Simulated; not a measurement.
# Sr2CuO3: magnetic states

The task, for Sr2CuO3: compare magnetic states.

Computed with an electronic-structure code (DFT PBEsol, scalar-relativistic, plane waves, PAW, unless a step's input says otherwise).

## Step 1: The system as given

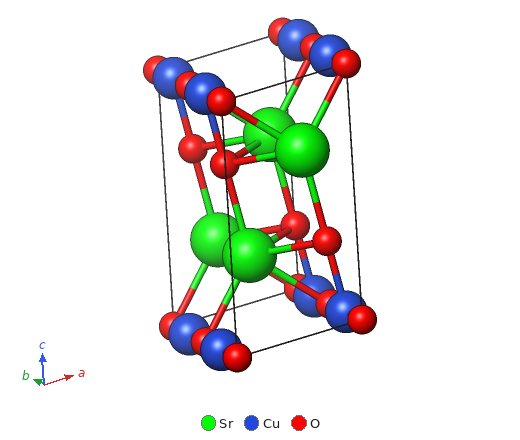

The starting structure, seen slightly off an axis (strontium green, copper blue, oxygen red). Atoms on the faces are drawn again on the opposite ones.

As a file:

```
CELL_PARAMETERS angstrom
3.49900 0.00000 0.00000
0.00000 7.82800 0.00000
1.74950 1.95700 6.35450
ATOMIC_POSITIONS crystal
Sr 0.35240 0.42620 0.29520
Sr 0.35240 0.92620 0.29520
Sr 0.64760 0.07380 0.70480
Sr 0.64760 0.57380 0.70480
Cu 0.00000 0.25000 0.00000
Cu 0.00000 0.75000 0.00000
O 0.15400 0.32700 0.69200
O 0.15400 0.82700 0.69200
O 0.84600 0.17300 0.30800
O 0.84600 0.67300 0.30800
O 0.00000 0.00000 0.00000
O 0.00000 0.50000 0.00000
```

The structure rests on an entry of the Crystallography Open Database; cell or positions may have been set otherwise for this series.

## Step 2: Single point: Sr2CuO3, moments +−

File input.yaml:

```yaml
crystal:
  lattice:
    - [3.499, 0.0, 0.0]
    - [0.0, 7.828, 0.0]
    - [1.7495, 1.957, 6.3545]
  atoms:
    - { symbol: Sr, position: [0.3524, 0.4262, 0.2952] }
    - { symbol: Sr, position: [0.3524, 0.9262, 0.2952] }
    - { symbol: Sr, position: [0.6476, 0.0738, 0.7048] }
    - { symbol: Sr, position: [0.6476, 0.5738, 0.7048] }
    - { symbol: Cu, position: [0.0, 0.25, 0.0], spin: 1.0 }
    - { symbol: Cu, position: [0.0, 0.75, 0.0], spin: -1.0 }
    - { symbol: O, position: [0.154, 0.327, 0.692] }
    - { symbol: O, position: [0.154, 0.827, 0.692] }
    - { symbol: O, position: [0.846, 0.173, 0.308] }
    - { symbol: O, position: [0.846, 0.673, 0.308] }
    - { symbol: O, position: [0.0, 0.0, 0.0] }
    - { symbol: O, position: [0.0, 0.5, 0.0] }
magnetization:
  spin_polarized: true
scf:
  occupations: { method: gaussian, width: 0.02 }
output:
  forces: true
  stress: true
  eigenvalues: true
  populations: true
  write_density: true
  write_potential: true
  elf: true
  volumetric_format: npy
hamiltonian:
  xc: pbesol
kpoints:
  mp_grid: { grid: [8, 4, 4] }
```

Run with:

```
$ dft run input.yaml --threads 2 --pin off --max-ram 6144MiB --backend cpu --events-out ev --progress --plain --runs-dir out
```

The program printed:

```text
Warning: crystal.symmetry: narrowed to the stabiliser of the k-point mesh — unitary ops 4 → 2; excluded 2 operations that carry a point of the 8×4×4 mesh (shift [0, 0, 0]) off the mesh (the run samples exactly the mesh kpoints.mp_grid names, as under crystal.symmetry.detect: false, and its converged state has the mesh's symmetry, not the crystal's; ε∞, the Born charges and the force constants of a linear response (`dielectric:` by the response, `phonons.method: dfpt`) are averaged over those of the crystal's operations that the state keeps within a tolerance, where `mesh_tensors`, `unaveraged_element` or `gamma_mean_max_change_ev_ang2` stands beside them; a row that `dielectric.field_direction` solves alone is averaged likewise, with nothing beside; a Γ-centred mesh of equal divisions is mapped onto itself by every operation and keeps the whole group, as does a half-shifted one under kpoints.further_shifts: images)
Warning: RAYON_NUM_THREADS=2 ignored (pool sized by the plan → 2); use --threads N
Engine: dft, aarch64-unknown-linux-gnu
Pseudopotentials: kind: paw
Pseudopotential: Sr, paw, valence charge 10, recommended cutoff 420 eV (normal), Sr.paw
Pseudopotential: Cu, paw, valence charge 19, recommended cutoff 420 eV (normal), Cu.paw
Pseudopotential: O, paw, valence charge 6, recommended cutoff 420 eV (normal), O.paw
Functional definition: PBEsol
  exchange = pbesol_x
  correlation = pbesol_c
Crystal: 12 atoms, lattice volume = 174.051 Å³
Basis set: ecut = 420 eV, 3407 PW (Γ), exchange–correlation on 48×108×96 points (8 copies of the dense FFT grid, shifted against one another)
Bands: 70, of which v1, the nominal top of the filled ones, is band 57 counted from 1 (56 counted from 0)
Symmetry: 2 space group operations
k-points: 68 of 128
Non-local potential: Sr, projectors of the file, l = 0: 3, l = 1: 2, l = 2: 2
Non-local potential: Cu, projectors of the file, l = 0: 3, l = 1: 2, l = 2: 3, l = 3: 1
Non-local potential: O, projectors of the file, l = 0: 2, l = 1: 2, l = 2: 1
PAW form: soft (Blöchl's): semilocal exchange-correlation on the pseudo side does not see the compensation charge
PAW frozen core: Sr, regenerated for the run's functional, and the local potential with it (the file was generated under x = pbe(κ = 0.804, μ = 0.2195149727645171), c = pbe(β = 0.06672455060314922))
PAW frozen core: Cu, regenerated for the run's functional, and the local potential with it (the file was generated under x = pbe(κ = 0.804, μ = 0.2195149727645171), c = pbe(β = 0.06672455060314922))
PAW frozen core: O, regenerated for the run's functional, and the local potential with it (the file was generated under x = pbe(κ = 0.804, μ = 0.2195149727645171), c = pbe(β = 0.06672455060314922))
PAW one-centre angular grid: Sr, 110 points (default); XC on 64 Gauss nodes
PAW one-centre angular grid: Cu, 590 points (default); XC on 64 Gauss nodes
PAW one-centre angular grid: O, 110 points (default); XC on 64 Gauss nodes
Initial density: superposition of atomic densities (chi_scale 0.1, normalization cell, long waves kept (reshape's long-wave potential 0.08 eV rms))
Starting moments: Σ|m| = 2 μB on 2 of 12 sites
Initial wavefunctions: pseudopotential atomic-orbital guess
Functional: x = pbesol(κ = 0.804, μ = 0.12345679012345678), c = pbesol(β = 0.046)
SCF iter   1: F=—  HF=-30529.005780 eV  |F-HF|=—  |Δ(HF+E_count)|=         —  Δρ=8.99e-2 (↑8.99e-2 ↓8.99e-2)  dr2=5.30e1  dr2_m=1.09e0  M=0.000 μB ∫|m|=1.071 μB  β_m=0.30  ethr=3.10e-3  ⟨swp⟩=8.3  Hψ=23246  notcnv=0  defer=48
preconditioner: auto → Kerker (q_TF=auto, 2.543 Å⁻¹)  [metal: Δε(μ)=0.020 eV  Ē_g=12.390 eV  σ=0.020 eV  W_gap=0.46  n_scr=50 (ndim 8)  ℏωp=26.7 eV  f_vac=0.000  D(μ)=1.93/eV (n_scr^D=6)]
spin=Collinear: Kerker preconditioning applied to the charge; magnetization (m = ρ↑ − ρ↓) channel mixes plain (no charge-response kernel on spin).
SCF iter   2: F=—  HF=-30524.946297 eV  |F-HF|=—  |Δ(HF+E_count)|=    4.06e0  Δρ=4.21e-2 (↑4.21e-2 ↓4.21e-2)  dr2=7.31e0  dr2_m=1.10e0  M=0.000 μB ∫|m|=0.932 μB  β_m=0.30  ethr=3.10e-3  ⟨swp⟩=3.6  Hψ=11091  notcnv=0  defer=405
preconditioner: auto → Resta (q_TF=auto, 2.543 Å⁻¹)  ε∞=5.3  [insulator: Δε(μ)=0.259 eV  Ē_g=12.918 eV  σ=0.020 eV  W_gap=1.00  n_scr=50 (ndim 8)  ℏωp=26.7 eV  f_vac=0.000  D(μ)=0.00/eV (n_scr^D=0)  ε∞_Penn≈5.3]
spin=Collinear: Resta preconditioning applied to the charge; magnetization (m = ρ↑ − ρ↓) channel mixes plain (no charge-response kernel on spin).
SCF iter   3: F=—  HF=-30523.191163 eV  |F-HF|=—  |Δ(HF+E_count)|=    1.76e0  Δρ=2.32e-2 (↑2.32e-2 ↓2.32e-2)  dr2=4.97e0  dr2_m=2.51e-1  M=0.000 μB ∫|m|=1.149 μB  β_m=0.30  ethr=3.10e-3  ⟨swp⟩=3.0  Hψ=10347  notcnv=0  defer=419
SCF iter   4: F=—  HF=-30522.319404 eV  |F-HF|=—  |Δ(HF+E_count)|=   8.72e-1  Δρ=1.48e-2 (↑1.48e-2 ↓1.48e-2)  dr2=1.50e0  dr2_m=1.98e-1  M=0.000 μB ∫|m|=1.091 μB  β_m=0.30  ethr=3.10e-3  ⟨swp⟩=3.1  Hψ=5835  notcnv=0  defer=427
SCF iter   5: F=—  HF=-30521.971754 eV  |F-HF|=—  |Δ(HF+E_count)|=   3.48e-1  Δρ=1.61e-2 (↑1.61e-2 ↓1.61e-2)  dr2=4.21e-1  dr2_m=2.64e-1  M=0.000 μB ∫|m|=0.946 μB  β_m=0.30  ethr=1.32e-3  ⟨swp⟩=3.9  Hψ=8972  notcnv=0  defer=462
SCF iter   6: F=—  HF=-30521.989806 eV  |F-HF|=—  |Δ(HF+E_count)|=   1.81e-2  Δρ=1.03e-2 (↑1.03e-2 ↓1.03e-2)  dr2=1.15e-1  dr2_m=1.30e-1  M=0.000 μB ∫|m|=0.946 μB  β_m=0.30  ethr=3.69e-4  ⟨swp⟩=2.2  Hψ=5391  notcnv=0  defer=465
SCF iter   7: F=—  HF=-30521.993199 eV  |F-HF|=—  |Δ(HF+E_count)|=   3.39e-3  Δρ=6.63e-3 (↑6.63e-3 ↓6.63e-3)  dr2=1.05e-2  dr2_m=6.83e-2  M=0.000 μB ∫|m|=0.941 μB  β_m=0.30  ethr=1.01e-4  ⟨swp⟩=2.5  Hψ=6735  notcnv=0  defer=466
SCF iter   8: F=—  HF=-30521.995577 eV  |F-HF|=—  |Δ(HF+E_count)|=   2.38e-3  Δρ=4.84e-3 (↑4.84e-3 ↓4.84e-3)  dr2=2.15e-3  dr2_m=3.69e-2  M=0.000 μB ∫|m|=0.936 μB  β_m=0.30  ethr=9.23e-6  ⟨swp⟩=2.0  Hψ=6539  notcnv=0  defer=466
SCF iter   9: F=—  HF=-30522.000514 eV  |F-HF|=—  |Δ(HF+E_count)|=   4.94e-3  Δρ=3.50e-3 (↑3.50e-3 ↓3.50e-3)  dr2=2.54e-3  dr2_m=1.86e-2  M=0.000 μB ∫|m|=0.935 μB  β_m=0.30  ethr=1.88e-6  ⟨swp⟩=2.1  Hψ=8538  notcnv=0  defer=466
Mixer restart at iter 9: flushing history
spin-set hold released at iteration 9 (site moments contracting): the magnetisation degrees of freedom join the quasi-Newton model from the next iteration; the mixer history was flushed
SCF iter  10: F=—  HF=-30522.001394 eV  |F-HF|=—  |Δ(HF+E_count)|=   8.80e-4  Δρ=2.71e-3 (↑2.71e-3 ↓2.71e-3)  dr2=3.31e-4  dr2_m=1.16e-2  M=0.000 μB ∫|m|=0.927 μB  β_m=0.65  ethr=1.88e-6  ⟨swp⟩=2.0  Hψ=5823  notcnv=0  defer=466
SCF iter  11: F=—  HF=-30522.006041 eV  |F-HF|=—  |Δ(HF+E_count)|=   4.65e-3  Δρ=1.77e-3 (↑1.77e-3 ↓1.77e-3)  dr2=1.37e-2  dr2_m=7.22e-6  M=0.000 μB ∫|m|=0.910 μB  β_m=0.48  ethr=2.90e-7  ⟨swp⟩=3.1  Hψ=10308  notcnv=0  defer=466
SCF iter  12: F=—  HF=-30522.002905 eV  |F-HF|=—  |Δ(HF+E_count)|=   3.14e-3  Δρ=3.78e-4 (↑3.78e-4 ↓3.78e-4)  dr2=4.39e-4  dr2_m=8.11e-5  M=0.000 μB ∫|m|=0.898 μB  β_m=0.67  ethr=2.90e-7  ⟨swp⟩=3.1  Hψ=10625  notcnv=0  defer=466
SCF iter  13: F=—  HF=-30522.002943 eV  |F-HF|=—  |Δ(HF+E_count)|=   3.77e-5  Δρ=1.96e-4 (↑1.96e-4 ↓1.96e-4)  dr2=1.17e-4  dr2_m=2.62e-5  M=0.000 μB ∫|m|=0.892 μB  β_m=0.76  ethr=2.90e-7  ⟨swp⟩=2.0  Hψ=6119  notcnv=0  defer=466
SCF iter  14: F=—  HF=-30522.002939 eV  |F-HF|=—  |Δ(HF+E_count)|=   4.22e-6  Δρ=5.28e-5 (↑5.28e-5 ↓5.28e-5)  dr2=9.98e-6  dr2_m=1.63e-6  M=0.000 μB ∫|m|=0.888 μB  β_m=0.68  ethr=1.03e-7  ⟨swp⟩=2.0  Hψ=7352  notcnv=0  defer=466
SCF iter  15: F=—  HF=-30522.002930 eV  |F-HF|=—  |Δ(HF+E_count)|=   8.58e-6  Δρ=2.62e-5 (↑2.62e-5 ↓2.62e-5)  dr2=1.52e-6  dr2_m=4.90e-7  M=0.000 μB ∫|m|=0.887 μB  β_m=0.84  ethr=8.75e-9  ⟨swp⟩=2.0  Hψ=7354  notcnv=0  defer=466
SCF iter  16: F=—  HF=-30522.002931 eV  |F-HF|=—  |Δ(HF+E_count)|=   8.31e-7  Δρ=1.50e-5 (↑1.50e-5 ↓1.50e-5)  dr2=9.00e-7  dr2_m=9.30e-8  M=0.000 μB ∫|m|=0.886 μB  β_m=0.69  ethr=1.33e-9  ⟨swp⟩=2.0  Hψ=7251  notcnv=0  defer=466
SCF iter  17: F=—  HF=-30522.002931 eV  |F-HF|=—  |Δ(HF+E_count)|=   2.11e-7  Δρ=4.17e-6 (↑4.17e-6 ↓4.17e-6)  dr2=3.43e-8  dr2_m=9.13e-9  M=0.000 μB ∫|m|=0.886 μB  β_m=0.80  ethr=8.77e-11  ⟨swp⟩=18.9  Hψ=43725  notcnv=0
SCF iter  18: F=-30522.002931 eV  HF=-30522.002931 eV  |F-HF|=6.88e-10  |Δ(HF+E_count)|=   3.93e-8  Δρ=1.18e-6 (↑1.18e-6 ↓1.18e-6)  dr2=2.70e-9  dr2_m=1.26e-9  M=0.000 μB ∫|m|=0.886 μB  ethr=3.01e-11  ⟨swp⟩=8.0  Hψ=28568  notcnv=0
SCF 1 converged in 18 iterations: F = -30522.002931 eV  dr2 = 2.70e-9
SCF converged after 18 iterations
Magnetization: 0.0000 μB (57.0000 up, 57.0000 down)
Absolute magnetization: 0.8766 μB (∫|ρ↑−ρ↓|, with the PAW one-centre terms)
Spin contamination: 0.3057 ħ² per cell (⟨S²⟩ above its minimum at these occupations)
Per-site moments (μB) at R_I (Å): [(0.0017469990274655357, 1.04010456), (-0.0017469990274655333, 1.04010456), (0.001746999027465497, 1.04010456), (-0.0017469990274655062, 1.04010456), (0.25549205577177553, 0.8072625), (-0.2554920557717756, 0.8072624999999999), (0.043677492433884704, 0.807339225), (-0.04367749243388468, 0.807339225), (0.043677492433884704, 0.8073392249999999), (-0.04367749243388471, 0.8073392249999999), (-1.9039789691939045e-17, 0.8072624999999999), (3.4676701037034405e-18, 0.8072625)]
Free energy (F): -30522.002931 eV
Harris-Foulkes:  -30522.002931 eV  (|F-HF|=6.88e-10)
Internal energy: -30522.002931 eV  (E = F + TS)
E sigma→0 (E₀):  -30522.002931 eV
Fermi energy:    10.167706 eV
--- Per-component energies (eV) ---
  E_band       = -1155.309270
  E_kinetic    = 2629.441220
  E_local      = -16162.742080  (includes V_loc(G=0)·N_el)
  E_nonlocal   = 1882.844530
  E_hartree    = 6601.883973
  E_xc         = -1307.140616
  E_vxc        = -1444.976496  (∫ρ·V_xc dr)
  E_paw        = -14735.666628  (= ΣΔE_a)
  E_vpaw       = -1263.655319  (= ΣTr[D̂ρ^β])
  E_aug_tail   = 0.015231  (compensation charges beyond the density's cutoff)
  E_ewald      = -9431.800082
  E_core_change = 1.161521  (= ΣΔE_core)
  E_smearing   = -0.000000  (= −TS)
  E_closure    = -0.000000  (closes the sum)
  Σ components = -30522.002931   (vs F -30522.002931, Δ=0.00e0)
--- Forces (eV/Å), atoms counted from 1 ---
  atom   1  Sr     0.00003843     0.00068609    -0.16037805
  atom   2  Sr     0.00003843     0.00068609    -0.16037805
  atom   3  Sr    -0.00003843    -0.00068609     0.16037805
  atom   4  Sr    -0.00003843    -0.00068609     0.16037805
  atom   5  Cu     0.00000000     0.00000000     0.00000000
  atom   6  Cu     0.00000000     0.00000000     0.00000000
  atom   7  O      0.00000082     0.00152287     0.00424516
  atom   8  O      0.00000082     0.00152287     0.00424516
  atom   9  O     -0.00000082    -0.00152287    -0.00424516
  atom  10  O     -0.00000082    -0.00152287    -0.00424516
  atom  11  O      0.00000000     0.00000000    -0.00000000
  atom  12  O     -0.00000000    -0.00000000     0.00000000
  max |Σ_I F_I| component: 8.67e-19 eV/Å
--- Stress (GPa, compression-positive) ---
       -1.565677      -0.000042       0.000227
       -0.000042      -2.090700       0.001192
        0.000227       0.001192      -3.984456
  P = ⅓ Tr σ = -2.5469 GPa (-25.469 kbar)
--- Band table (eV; the first three rows and the last of 136) ---
  k-point 0 ↑: bands = ["-102.6631", "-102.3210", "-60.3139", "-60.3021", "-59.9142", "-59.8892", "-59.8754", "-59.7712", "-23.5187", "-23.4552", "-23.4358", "-23.4198", "-8.2305", "-8.1222", "-7.9800", "-7.6722", "-7.2906", "-7.0863", "-5.6157", "-5.5114", "-5.4411", "-5.3322", "-5.2492", "-5.2331", "-5.2018", "-5.1757", "-5.0632", "-5.0060", "-4.5789", "-4.4817", "3.5390", "4.8803", "5.2201", "5.4687", "5.7143", "6.0573", "6.1903", "6.4798", "6.5731", "6.5771", "6.7849", "6.7867", "6.9466", "7.0405", "7.1666", "7.2666", "7.4881", "8.0850", "8.1126", "8.2827", "8.4566", "8.5297", "8.6146", "8.6452", "8.8235", "8.8306", "8.8738", "10.8799", "11.6948", "13.1874", "13.8822", "14.5361", "14.8494", "15.1737", "15.3008", "15.6329", "15.6584", "16.1254", "16.4677", "16.7084"]
  k-point 1 ↑: bands = ["-102.6631", "-102.3210", "-60.3139", "-60.3021", "-59.9142", "-59.8891", "-59.8754", "-59.7712", "-23.5099", "-23.4552", "-23.4358", "-23.4287", "-8.2995", "-8.1667", "-7.8634", "-7.7478", "-7.2545", "-6.9414", "-5.6305", "-5.4993", "-5.4253", "-5.4017", "-5.3576", "-5.2492", "-5.2066", "-5.2018", "-5.0727", "-4.9081", "-4.5397", "-4.5198", "3.5434", "4.9335", "5.1493", "5.4332", "5.7322", "6.0596", "6.3458", "6.4751", "6.5641", "6.7622", "6.7738", "6.7756", "6.8832", "6.9794", "7.1897", "7.2665", "7.4908", "7.7715", "8.0955", "8.1872", "8.3063", "8.5384", "8.6681", "8.7462", "8.8367", "8.8643", "8.9018", "10.8395", "12.1878", "13.0162", "14.4151", "14.4608", "14.9922", "15.0514", "15.1887", "15.2026", "15.4304", "15.9137", "16.6157", "16.9205"]
  k-point 2 ↑: bands = ["-102.6631", "-102.3210", "-60.3139", "-60.3020", "-59.9142", "-59.8891", "-59.8754", "-59.7712", "-23.4985", "-23.4551", "-23.4406", "-23.4356", "-8.3602", "-8.1223", "-7.9791", "-7.6723", "-7.1874", "-6.8303", "-5.6434", "-5.5542", "-5.5114", "-5.4115", "-5.3761", "-5.2492", "-5.2018", "-5.1868", "-5.0632", "-4.8891", "-4.5791", "-4.4817", "3.5389", "4.8799", "5.2231", "5.4782", "5.7509", "6.0573", "6.4790", "6.5195", "6.5505", "6.5951", "6.7688", "6.7710", "6.9429", "7.0408", "7.1963", "7.2668", "7.4808", "7.4880", "8.0857", "8.1268", "8.2173", "8.5322", "8.6516", "8.8076", "8.8435", "8.8714", "8.9523", "10.8789", "12.3632", "13.8793", "13.8916", "14.5366", "14.8494", "14.9666", "15.1736", "15.2716", "15.3009", "15.6627", "16.4677", "16.9212"]
  k-point 67 ↓: bands = ["-102.6631", "-102.3209", "-60.3139", "-60.3020", "-59.9150", "-59.8891", "-59.8754", "-59.7719", "-23.3954", "-23.3954", "-23.3796", "-23.3796", "-8.3436", "-8.3270", "-7.5447", "-7.4923", "-7.0741", "-7.0255", "-5.7208", "-5.7185", "-5.5851", "-5.5841", "-5.5561", "-5.5556", "-5.4199", "-5.4168", "-5.1400", "-5.1169", "-4.9923", "-4.9775", "4.5291", "4.5984", "5.1790", "5.4289", "5.6507", "5.7004", "5.8671", "5.9511", "6.1385", "6.2345", "6.7778", "6.7996", "6.9969", "7.0195", "7.4820", "7.5371", "7.8510", "7.9418", "7.9604", "8.0385", "8.1618", "8.2187", "8.2977", "8.3900", "8.6168", "8.6914", "10.0180", "10.4336", "12.2428", "12.2748", "14.6646", "14.6771", "15.1385", "15.1431", "16.6492", "16.6749", "17.0370", "17.0435", "17.6030", "17.6043"]
--- Löwdin populations: 12 sites ---
  site symbol       q [e]    m [muB]
     0     Sr      8.3403     0.0016
     1     Sr      8.3403    -0.0016
     2     Sr      8.3403     0.0016
     3     Sr      8.3403    -0.0016
     4     Cu     18.0928     0.2199
     5     Cu     18.0928    -0.2199
     6      O      7.1867     0.0572
     7      O      7.1867    -0.0572
     8      O      7.1867     0.0572
     9      O      7.1867    -0.0572
    10      O      7.1157     0.0000
    11      O      7.1157     0.0000
  spilling = 0.012941 (of n_electrons = 114.000000)
```

Wall time 62 s (2 threads of Arm Neoverse V2, shared host); peak memory 1.1 GiB.

By site:

```
atom  moment in the atom's sphere (μB)  Löwdin electrons
 Sr1                              0.00              8.34
 Sr2                              0.00              8.34
 Sr3                              0.00              8.34
 Sr4                              0.00              8.34
 Cu5                              0.26             18.09
 Cu6                             -0.26             18.09
  O7                              0.04              7.19
  O8                             -0.04              7.19
  O9                              0.04              7.19
 O10                             -0.04              7.19
 O11                              0.00              7.12
 O12                              0.00              7.12
```

The Löwdin counts miss 1.48 of the 114 electrons, which the atomic orbitals do not span, so they are no charges.

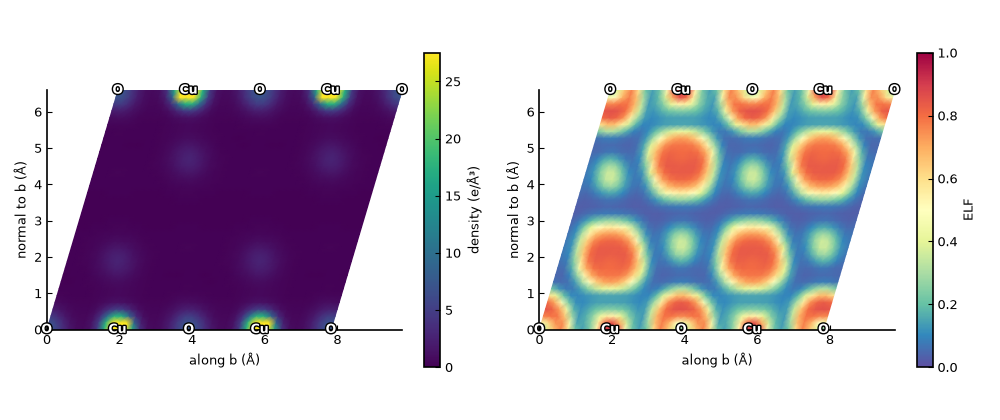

Density (left) and ELF (right) in a lattice plane of the grid's cell (edges 7.83 and 6.88 Å, at 0.000 of the third edge), which holds Cu and O. Only atoms in the plane are labelled; the density scale stops at 27.51 e/Å³. Both are smooth fields of the valence electrons: close to the nuclei they are not physical.

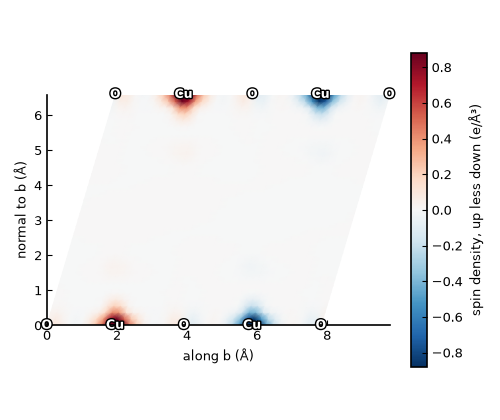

Spin density in a lattice plane of the grid's cell (edges 7.83 and 6.88 Å, at 0.000 of the third edge), which holds Cu and O.

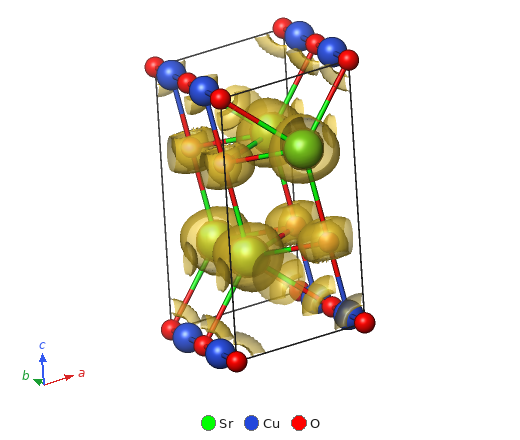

Surface of ELF = 0.80, drawn in one cell.

Outside the cores ELF peaks at 0.86 in the shell around O, 0.6 Å from O; 0.86 beside O, off the lines to its neighbours, 0.6 Å from O.

[end of part 1 of 2]
